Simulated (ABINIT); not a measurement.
# Quasiparticle gap of BeSe (F-43m) in ABINIT, part 2 of 3

Wanted: ground state, empty states, screening and self-energy for BeSe (F-43m).

ABINIT 10.8.3; PBE and many-body steps on it, plane waves. Known limits of the many-body steps: not at the basis limit; no spin-orbit coupling; coarse k mesh.

So far. Step 2 (Ground state): The gap is indirect, with the least direct gap 2.16 eV higher.

The database entry behind the starting cell differs from later determinations by our own check (about 1.3 % short), so it need not match the best structure at ambient conditions.

### 3. Bands along the symmetry lines

Level of this step: DFT, PBE, plane waves, norm-conserving pseudopotentials (ABINIT).

Levels along a band path, at the cheap level, show where the edges lie and whether the meshes to come will hold them.

The input, run.abi:

```
acell 3*1.0 Angstrom
rprim 
  0.000000000000 2.535000000000 2.535000000000
  2.535000000000 -0.000000000000 2.535000000000
  2.535000000000 2.535000000000 -0.000000000000
ntypat 2
znucl 4 34
natom 2
typat 1 2
xred 
  0.000000000000 0.000000000000 0.000000000000
  0.250000000000 0.250000000000 0.250000000000
pp_dirpath "pseudos"
pseudos "Be.upf, Se.upf"
ecut 49
iscf -2
irdden 1
kptopt 0
nkpt 50
kpt 
  0.00000000 0.00000000 0.00000000
  -0.06250000 -0.06250000 0.00000000
  -0.12500000 -0.12500000 0.00000000
  -0.18750000 -0.18750000 0.00000000
  -0.25000000 -0.25000000 0.00000000
  -0.31250000 -0.31250000 0.00000000
  -0.37500000 -0.37500000 0.00000000
  -0.43750000 -0.43750000 0.00000000
  -0.50000000 -0.50000000 0.00000000
  -0.48437500 -0.48437500 0.03125000
  -0.46875000 -0.46875000 0.06250000
  -0.45312500 -0.45312500 0.09375000
  -0.43750000 -0.43750000 0.12500000
  -0.42187500 -0.42187500 0.15625000
  -0.40625000 -0.40625000 0.18750000
  -0.39062500 -0.39062500 0.21875000
  -0.37500000 -0.37500000 0.25000000
  -0.37500000 0.00000000 0.37500000
  -0.32812500 0.00000000 0.32812500
  -0.28125000 0.00000000 0.28125000
  -0.23437500 0.00000000 0.23437500
  -0.18750000 0.00000000 0.18750000
  -0.14062500 0.00000000 0.14062500
  -0.09375000 0.00000000 0.09375000
  -0.04687500 0.00000000 0.04687500
  0.00000000 0.00000000 0.00000000
  0.00000000 0.00000000 0.06250000
  0.00000000 0.00000000 0.12500000
  0.00000000 0.00000000 0.18750000
  0.00000000 0.00000000 0.25000000
  0.00000000 0.00000000 0.31250000
  0.00000000 0.00000000 0.37500000
  0.00000000 0.00000000 0.43750000
  0.00000000 0.00000000 0.50000000
  -0.06250000 -0.03125000 0.46875000
  -0.12500000 -0.06250000 0.43750000
  -0.18750000 -0.09375000 0.40625000
  -0.25000000 -0.12500000 0.37500000
  -0.31250000 -0.15625000 0.34375000
  -0.37500000 -0.18750000 0.31250000
  -0.43750000 -0.21875000 0.28125000
  -0.50000000 -0.25000000 0.25000000
  -0.50000000 -0.28125000 0.21875000
  -0.50000000 -0.31250000 0.18750000
  -0.50000000 -0.34375000 0.15625000
  -0.50000000 -0.37500000 0.12500000
  -0.50000000 -0.40625000 0.09375000
  -0.50000000 -0.43750000 0.06250000
  -0.50000000 -0.46875000 0.03125000
  -0.50000000 -0.50000000 0.00000000
istwfk *1
nband 21
nbdbuf 2
tolwfr 1e-08
nstep 40
prtwf 0
prtvol 0
indata_prefix "in"
outdata_prefix "out"
tmpdata_prefix "tmp"
```

Launch:

```
OMP_NUM_THREADS=1 mpirun -n 4 abinit run.abi > log
```

Numbers of over 12 decimals in the logs are rounded to 6 here.

What it wrote:

```text
.Version 10.8.3 of ABINIT. v10.8.2 released Aug 2026.

 Symmetries : space group F-4 3 m (#216); Bravais cF (face-center cubic)
[... echo of the input left out ...]
== DATASET  1 ==================================================================
-   mpi_nproc: 4, omp_nthreads: 1 (-1 if OMP is not activated)

--- !DatasetInfo
iteration_state: {dtset: 1, }
dimensions: {natom: 2, nkpt: 50, mband: 21, nsppol: 1, nspinor: 1, nspden: 1, mpw: 3647, }
cutoff_energies: {ecut:  49.0, pawecutdg:  -1.0, }
electrons: {nelect:   2.80000000E+01, charge:   0.00000000E+00, occopt:   1.00000000E+00, tsmear:   1.00000000E-02, }

 Real(R)+Recip(G) space primitive vectors, cartesian coordinates (Bohr,Bohr^-1):
 R(1)=  0.0000000  4.7904557  4.7904557  G(1)= -0.1043742  0.1043742  0.1043742
 R(2)=  4.7904557  0.0000000  4.7904557  G(2)=  0.1043742 -0.1043742  0.1043742
 R(3)=  4.7904557  4.7904557  0.0000000  G(3)=  0.1043742  0.1043742 -0.1043742
 Unit cell volume ucvol=  2.1986722E+02 bohr^3
 Angles (23,13,12)=  6.00000000E+01  6.00000000E+01  6.00000000E+01 degrees

 getcut: wavevector=  0.0000  0.0000  0.0000  ngfft=  45  45  45
         ecut(hartree)=     49.000   => boxcut(ratio)=   2.06109

--- Pseudopotential description ------------------------------------------------
- Be Generated using ONCVPSP code by D. R. Hamann
-  4.00000   4.00000  171031                  znucl, zion, pspdat
12 -101130 1 -1 1358                          pspcod,pspxc,lmax,lloc,mmax
     nproj     2     2     0
  pspatm : epsatm=    2.91734590
         --- l  ekb(1:nproj) -->
             0   -8.382943   -2.922558
             1   -3.167566   -0.761548
 pspatm: atomic psp has been read  and splines computed

- Se Generated using ONCVPSP code by D. R. Hamann
- 34.00000  24.00000  171031                  znucl, zion, pspdat
12 -101130 2 -1 1214                          pspcod,pspxc,lmax,lloc,mmax
     nproj     2     2     2
  pspatm : epsatm=   25.39064422
         --- l  ekb(1:nproj) -->
             0    3.556845   -2.828139
[...]
pspatm: atomic psp has been read  and splines computed

--------------------------------------------------------------------------------

================================================================================
 prteigrs : about to open file out_EIG
 Non-SCF case, kpt    1 (  0.00000  0.00000  0.00000), residuals and eigenvalues=
  4.50E-09  1.76E-09  1.90E-09  2.33E-09  7.10E-09  2.15E-09  3.06E-09  6.69E-09
  1.36E-09  6.72E-09  3.47E-09  4.64E-09  1.04E-09  3.58E-09  6.46E-09  5.70E-09
  2.88E-09  9.47E-09  8.23E-09  5.50E-09  2.69E-07
 -7.4218E+00 -5.1978E+00 -5.1978E+00 -5.1978E+00 -3.4692E+00 -1.5298E+00
 -1.5298E+00 -1.5298E+00 -1.5296E+00 -1.5296E+00 -3.2801E-01  1.8979E-01
  1.8979E-01  1.8979E-01  3.6244E-01  3.7427E-01  3.7427E-01  3.7427E-01
[...]
Non-SCF case, kpt    3 ( -0.12500 -0.12500  0.00000), residuals and eigenvalues=
[...]
8.91E-09  1.77E-09  2.62E-09  3.83E-07  1.41E-06
[...]
Non-SCF case, kpt   49 ( -0.50000 -0.46875  0.03125), residuals and eigenvalues=
[...]
Non-SCF case, kpt   50 ( -0.50000 -0.50000  0.00000), residuals and eigenvalues=
[...]
-1.5297E+00 -1.5297E+00 -1.5296E+00 -1.5295E+00 -2.5626E-01 -5.0840E-03
  8.6453E-02  8.6453E-02  2.8298E-01  3.4396E-01  6.3437E-01  6.3437E-01
[...]
--- !ResultsGS
iteration_state: {dtset: 1, }
comment   : Summary of ground state results
lattice_vectors:
- [  0.0000000,   4.7904557,   4.7904557, ]
- [  4.7904557,  -0.0000000,   4.7904557, ]
- [  4.7904557,   4.7904557,  -0.0000000, ]
lattice_lengths: [   6.77473,    6.77473,    6.77473, ]
lattice_angles: [ 60.000,  60.000,  60.000, ] # degrees, (23, 13, 12)
lattice_volume:   2.1986722E+02
convergence: {deltae:  0.000E+00, res2:  0.000E+00, residm:  9.997E-09, diffor:  0.000E+00, }
etotal    :  -3.52455887E+02
entropy   :   0.00000000E+00
fermie    :   1.89790472E-01
cartesian_stress_tensor: null
pressure_GPa: null
xred      :
- [  0.0000E+00,   0.0000E+00,   0.0000E+00, Be]
- [  2.5000E-01,   2.5000E-01,   2.5000E-01, Se]
cartesian_forces: null
force_length_stats: {min: null, max: null, mean: null, }

 Integrated electronic density in atomic spheres:
 ------------------------------------------------
 Atom  Sphere_radius  Integrated_density
[...]
================================================================================

 ----iterations are completed or convergence reached----

 Mean square residual over all n,k,spin=   44.065E-10; max=  99.968E-10
 reduced coordinates (array xred) for    2 atoms
       0.000000000000      0.000000000000      0.000000000000
       0.250000000000      0.250000000000      0.250000000000

 cartesian coordinates (angstrom) at end:
    1      0.000000     0.000000     0.000000
    2      1.267500     1.267500     1.267500
 length scales=  1.889726125908  1.889726125908  1.889726125908 bohr
              =  1.000000000000  1.000000000000  1.000000000000 angstroms
 prteigrs : about to open file out_EIG
 Eigenvalues (hartree) for nkpt=  50  k points:
 kpt#   1, nband= 21, wtk=  1.00000, kpt=  0.0000  0.0000  0.0000 (reduced coord)
[...]
kpt#   2, nband= 21, wtk=  1.00000, kpt= -0.0625 -0.0625  0.0000 (reduced coord)
[...]
kpt#   3, nband= 21, wtk=  1.00000, kpt= -0.1250 -0.1250  0.0000 (reduced coord)
[...]
kpt#  49, nband= 21, wtk=  1.00000, kpt= -0.5000 -0.4687  0.0313 (reduced coord)
[...]
0.63011    0.63165    0.74157    0.74220    0.79659
 kpt#  50, nband= 21, wtk=  1.00000, kpt= -0.5000 -0.5000  0.0000 (reduced coord)
  -7.42179   -5.19777   -5.19777   -5.19777   -3.46920   -1.52983   -1.52974   -1.52974
  -1.52959   -1.52954   -0.25626   -0.00508    0.08645    0.08645    0.28298    0.34396
   0.63437    0.63437    0.74849    0.74958    0.80466

== END DATASET(S) ==============================================================
================================================================================

 -outvars: echo values of variables after computation  --------
            nband          21
             nkpt          50
          spgroup         216
 [... the other variables as echoed above ...]

 Calculation completed.
```

Run time: 22 s. Hardware: 4 MPI ranks of Intel Xeon Platinum 8259CL at 2.50GHz (Skylake/Cascade Lake), shared host; peak memory 0.35 GiB.

Numbers from this step:

- gap: 2.536 eV
- k of the valence top: 0, 0, 0
- k of the conduction bottom: -0.5, -0.5, 0
- least direct gap: 4.698 eV

The gap is 2.536 eV, as in the run before at this level.

The electronic bands at the labelled points (eV, zero at the top of the highest filled band):

| point | band 11 | band 12 | band 13 | band 14 | band 15 | band 16 | band 17 | band 18 |
| --- | --- | --- | --- | --- | --- | --- | --- | --- |
| Γ | -14.09 | 0.00 | 0.00 | 0.00 | 4.70 | 5.02 | 5.02 | 5.02 |
| X | -12.14 | -5.30 | -2.81 | -2.81 | 2.54 | 4.20 | 12.10 | 12.10 |
| U | -12.15 | -4.85 | -4.26 | -2.35 | 3.72 | 6.92 | 9.95 | 10.39 |
| jump to K | -12.15 | -4.85 | -4.26 | -2.35 | 3.72 | 6.92 | 9.95 | 10.39 |
| Γ | -14.09 | 0.00 | 0.00 | 0.00 | 4.70 | 5.02 | 5.02 | 5.02 |
| L | -12.64 | -5.99 | -1.14 | -1.14 | 4.50 | 5.99 | 5.99 | 10.14 |
| W | -12.10 | -4.58 | -4.04 | -3.50 | 6.20 | 7.30 | 7.40 | 8.29 |
| X | -12.14 | -5.30 | -2.81 | -2.81 | 2.54 | 4.20 | 12.10 | 12.10 |

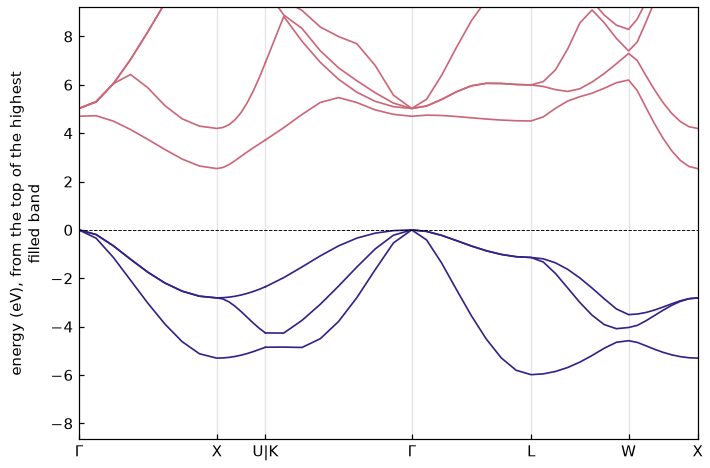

Electronic bands along the path; lines of filled and empty bands in two colours.

### 4. Empty states on the mesh, 4×4×4 mesh, 48 bands

The sums over transitions need many empty states on a uniform mesh; this step solves for them.

The input, run.abi:

```
acell 3*1.0 Angstrom
rprim 
  0.000000000000 2.535000000000 2.535000000000
  2.535000000000 -0.000000000000 2.535000000000
  2.535000000000 2.535000000000 -0.000000000000
ntypat 2
znucl 4 34
natom 2
typat 1 2
xred 
  0.000000000000 0.000000000000 0.000000000000
  0.250000000000 0.250000000000 0.250000000000
pp_dirpath "pseudos"
pseudos "Be.upf, Se.upf"
ecut 49
ngkpt 4 4 4
nshiftk 1
shiftk 0 0 0
kptopt 1
chksymbreak 0
iscf -2
irdden 1
istwfk *1
nband 48
nbdbuf 4
tolwfr 1e-09
nstep 60
prtvol 0
indata_prefix "in"
outdata_prefix "out"
tmpdata_prefix "tmp"
```

What it wrote:

```text
.Version 10.8.3 of ABINIT. v10.8.2 released Aug 2026.

 Symmetries : space group F-4 3 m (#216); Bravais cF (face-center cubic)
[... echo of the input left out ...]
== DATASET  1 ==================================================================
-   mpi_nproc: 4, omp_nthreads: 1 (-1 if OMP is not activated)

--- !DatasetInfo
iteration_state: {dtset: 1, }
dimensions: {natom: 2, nkpt: 8, mband: 48, nsppol: 1, nspinor: 1, nspden: 1, mpw: 3647, }
cutoff_energies: {ecut:  49.0, pawecutdg:  -1.0, }
electrons: {nelect:   2.80000000E+01, charge:   0.00000000E+00, occopt:   1.00000000E+00, tsmear:   1.00000000E-02, }

 Real(R)+Recip(G) space primitive vectors, cartesian coordinates (Bohr,Bohr^-1):
 R(1)=  0.0000000  4.7904557  4.7904557  G(1)= -0.1043742  0.1043742  0.1043742
 R(2)=  4.7904557  0.0000000  4.7904557  G(2)=  0.1043742 -0.1043742  0.1043742
 R(3)=  4.7904557  4.7904557  0.0000000  G(3)=  0.1043742  0.1043742 -0.1043742
 Unit cell volume ucvol=  2.1986722E+02 bohr^3
 Angles (23,13,12)=  6.00000000E+01  6.00000000E+01  6.00000000E+01 degrees

 getcut: wavevector=  0.0000  0.0000  0.0000  ngfft=  45  45  45
         ecut(hartree)=     49.000   => boxcut(ratio)=   2.06109

--- Pseudopotential description ------------------------------------------------
- Be Generated using ONCVPSP code by D. R. Hamann
-  4.00000   4.00000  171031                  znucl, zion, pspdat
12 -101130 1 -1 1358                          pspcod,pspxc,lmax,lloc,mmax
     nproj     2     2     0
  pspatm : epsatm=    2.91734590
         --- l  ekb(1:nproj) -->
             0   -8.382943   -2.922558
             1   -3.167566   -0.761548
 pspatm: atomic psp has been read  and splines computed

- Se Generated using ONCVPSP code by D. R. Hamann
- 34.00000  24.00000  171031                  znucl, zion, pspdat
12 -101130 2 -1 1214                          pspcod,pspxc,lmax,lloc,mmax
     nproj     2     2     2
  pspatm : epsatm=   25.39064422
         --- l  ekb(1:nproj) -->
             0    3.556845   -2.828139
[...]
pspatm: atomic psp has been read  and splines computed

--------------------------------------------------------------------------------

================================================================================
 prteigrs : about to open file out_EIG
 Non-SCF case, kpt    1 (  0.00000  0.00000  0.00000), residuals and eigenvalues=
  2.32E-10  1.01E-10  7.69E-11  9.44E-11  5.22E-10  1.09E-10  1.12E-10  9.62E-11
  7.67E-11  1.21E-10  4.97E-10  3.24E-10  1.32E-10  3.92E-10  3.57E-10  2.23E-10
  1.08E-10  1.36E-10  2.89E-10  8.70E-11  5.11E-10  8.71E-10  1.01E-10  2.30E-10
[...]
-7.4218E+00 -5.1978E+00 -5.1978E+00 -5.1978E+00 -3.4692E+00 -1.5298E+00
 -1.5298E+00 -1.5298E+00 -1.5296E+00 -1.5296E+00 -3.2801E-01  1.8979E-01
  1.8979E-01  1.8979E-01  3.6244E-01  3.7427E-01  3.7427E-01  3.7427E-01
[...]
1.8429E+00  1.8779E+00  1.8779E+00  1.8779E+00  1.9990E+00  1.9990E+00
  1.9990E+00  2.0462E+00  2.0462E+00  2.0745E+00  2.0745E+00  2.0746E+00
 prteigrs : prtvol=0 or 1, do not print more k-points.

--- !ResultsGS
iteration_state: {dtset: 1, }
comment   : Summary of ground state results
lattice_vectors:
- [  0.0000000,   4.7904557,   4.7904557, ]
- [  4.7904557,  -0.0000000,   4.7904557, ]
- [  4.7904557,   4.7904557,  -0.0000000, ]
lattice_lengths: [   6.77473,    6.77473,    6.77473, ]
lattice_angles: [ 60.000,  60.000,  60.000, ] # degrees, (23, 13, 12)
lattice_volume:   2.1986722E+02
convergence: {deltae:  0.000E+00, res2:  0.000E+00, residm:  9.899E-10, diffor:  0.000E+00, }
etotal    :  -3.52455887E+02
entropy   :   0.00000000E+00
fermie    :   1.89790472E-01
cartesian_stress_tensor: null
pressure_GPa: null
xred      :
- [  0.0000E+00,   0.0000E+00,   0.0000E+00, Be]
- [  2.5000E-01,   2.5000E-01,   2.5000E-01, Se]
cartesian_forces: null
force_length_stats: {min: null, max: null, mean: null, }

 Integrated electronic density in atomic spheres:
 ------------------------------------------------
 Atom  Sphere_radius  Integrated_density
[...]
================================================================================

 ----iterations are completed or convergence reached----

 Mean square residual over all n,k,spin=   40.709E-11; max=  98.989E-11
 reduced coordinates (array xred) for    2 atoms
       0.000000000000      0.000000000000      0.000000000000
       0.250000000000      0.250000000000      0.250000000000

 cartesian coordinates (angstrom) at end:
    1      0.000000     0.000000     0.000000
    2      1.267500     1.267500     1.267500
 length scales=  1.889726125908  1.889726125908  1.889726125908 bohr
              =  1.000000000000  1.000000000000  1.000000000000 angstroms
 prteigrs : about to open file out_EIG
 Eigenvalues (hartree) for nkpt=   8  k points:
 kpt#   1, nband= 48, wtk=  0.01563, kpt=  0.0000  0.0000  0.0000 (reduced coord)
[...]
1.47418    1.47418    1.47748    1.47748    1.84288    1.87792    1.87792    1.87792
   1.99898    1.99898    1.99898    2.04615    2.04616    2.07445    2.07445    2.07462
 prteigrs : prtvol=0 or 1, do not print more k-points.

== END DATASET(S) ==============================================================
================================================================================

 -outvars: echo values of variables after computation  --------
            nband          48
             nkpt           8
          spgroup         216
 [... the other variables as echoed above ...]

 Calculation completed.
```

Wall time 12 s (4 MPI ranks); peak memory 0.32 GiB; 47 s of CPU time.

This step gave:

- gap: 2.536 eV
- k of the valence top: 0, 0, 0
- k of the conduction bottom: 0.5, 0.5, 0
- least direct gap: 4.698 eV
- k points computed: 8
- lowest point of the top converged band, above the valence top: 44.70 eV

On this mesh the gap is 2.536 eV.

### 5. Screening, 4×4×4 mesh, 44 bands, screening to 106.1 eV

The RPA dielectric matrix is built and inverted for each q.

This step: RPA screening on PBE, plane waves, norm-conserving pseudopotentials.

run.abi, as its differences from that of step 4:

```diff
@@ -20,10 +20,11 @@
 chksymbreak 0
-iscf -2
-irdden 1
 istwfk *1
-nband 48
-nbdbuf 4
-tolwfr 1e-09
-nstep 60
-prtvol 0
+occopt 1
+irdwfk 1
+optdriver 3
+nband 44
+ecuteps 3.9
+inclvkb 2
+awtr 1
+symchi 1
 indata_prefix "in"
```

What it wrote:

```text
.Version 10.8.3 of ABINIT. v10.8.2 released Aug 2026.

 Symmetries : space group F-4 3 m (#216); Bravais cF (face-center cubic)
[... echo of the input left out ...]
== DATASET  1 ==================================================================
-   mpi_nproc: 4, omp_nthreads: 1 (-1 if OMP is not activated)

--- !DatasetInfo
iteration_state: {dtset: 1, }
dimensions: {natom: 2, nkpt: 8, mband: 44, nsppol: 1, nspinor: 1, nspden: 1, mpw: 3647, }
cutoff_energies: {ecut:  49.0, pawecutdg:  -1.0, }
electrons: {nelect:   2.80000000E+01, charge:   0.00000000E+00, occopt:   1.00000000E+00, tsmear:   1.00000000E-02, }

 SCREENING: Calculation of the susceptibility and dielectric matrices

 Based on a program developped by R.W. Godby, V. Olevano, G. Onida, and L. Reining.
 Incorporated in ABINIT by V. Olevano, G.-M. Rignanese, and M. Torrent.
.Using double precision arithmetic ; gwpc =  8

[... cell and pseudopotentials left out ...]
--------------------------------------------------------------------------------

 ==== K-mesh for the wavefunctions ====
 Number of points in the irreducible wedge :     8
[... list of points left out ...]
 Together with 24 symmetry operations and time-reversal symmetry
 yields    64 points in the full Brillouin Zone.

 ==== Q-mesh for the screening function ====
 Number of points in the irreducible wedge :     8
[... list of points left out ...]
 Together with 24 symmetry operations and time-reversal symmetry
 yields    64 points in the full Brillouin Zone.

 setmesh: FFT mesh size selected  =    27x   27x   27
          total number of points  =        19683

 vcoul_init : cutoff-mode = AUXILIARY_FUNCTION
 q-points for optical limit:   1
     1)      0.000010    0.000020    0.000030

- screening: taking advantage of time-reversal symmetry
- Maximum band index for partially occupied states nbvw = 14
- Remaining bands to be divided among processors   nbcw = 30
- Number of bands treated by each node ~7

 Number of electrons calculated from density =   28.0000; Expected =   28.0000
 average of density, n =  0.127350
 r_s =    1.2330
 omega_plasma =   34.4234 [eV]

 calculating chi0 at frequencies [eV] :
  1    0.000000E+00    0.000000E+00
  2    0.000000E+00    3.442345E+01

--------------------------------------------------------------------------------
  q-point number  1        q = ( 0.000000, 0.000000, 0.000000) [r.l.u.]
--------------------------------------------------------------------------------
[... chi0 elements left out ...]
 For q-point:  0.000010 0.000020 0.000030
  dielectric constant =   6.9439
  dielectric constant without local fields =   7.9425

  Average fulfillment of the sum rule on Im[epsilon] for q-point    1 :     27.56  [%]
[... wings left out ...]
  q-point number  2        q = ( 0.250000, 0.000000, 0.000000) [r.l.u.]
--------------------------------------------------------------------------------
[... chi0 elements left out ...]
  Average fulfillment of the sum rule on Im[epsilon] for q-point    2 :     34.37  [%]

 [... 6 further q-points ...]
```

Run time: 12 s. Hardware: 4 MPI ranks; peak memory 0.59 GiB.

Numbers from this step:

```yaml
eps_infinity_with_local_fields_on_this_mesh_along_the_program_s_q_direction: 6.944
the_same_without_local_fields: 7.942
plasma_frequency: 34.42 eV
plane_waves_in_the_screening_matrix: 65
```

Local fields lower ε∞ by 13 %. On a Γ-centred mesh this coarse the value itself is usually too large, while a short band sum pulls it down.

(Part 2 of 3 ends here.)

[Paths, hosts, dates, memory and timing lines, banners, echoed tables and standing remarks are left out of the program output.]

[Logs are printed without paths, hosts, clocks, repeated set-up lines and the standing remarks that a program may print on its own settings, such as how far it seeks lower states.]

[Runs of the session that timed out or met a known fault of the program may be left out.]

[Hosts, paths, dates, database ids (printed as entryN), source tags and the programs' standing remarks are cut or masked in the printed files.]

[G0W0 gaps are taken among the corrected bands and points alone; a level outside them can change the order at an edge.]

[Where the unnamed code stands beside ABINIT at settings called matched, ABINIT's density can come from a denser mesh and the files from another edition; pairs whose starting gaps differed by over 0.03 eV were left out, so agreement reads better than it is.]
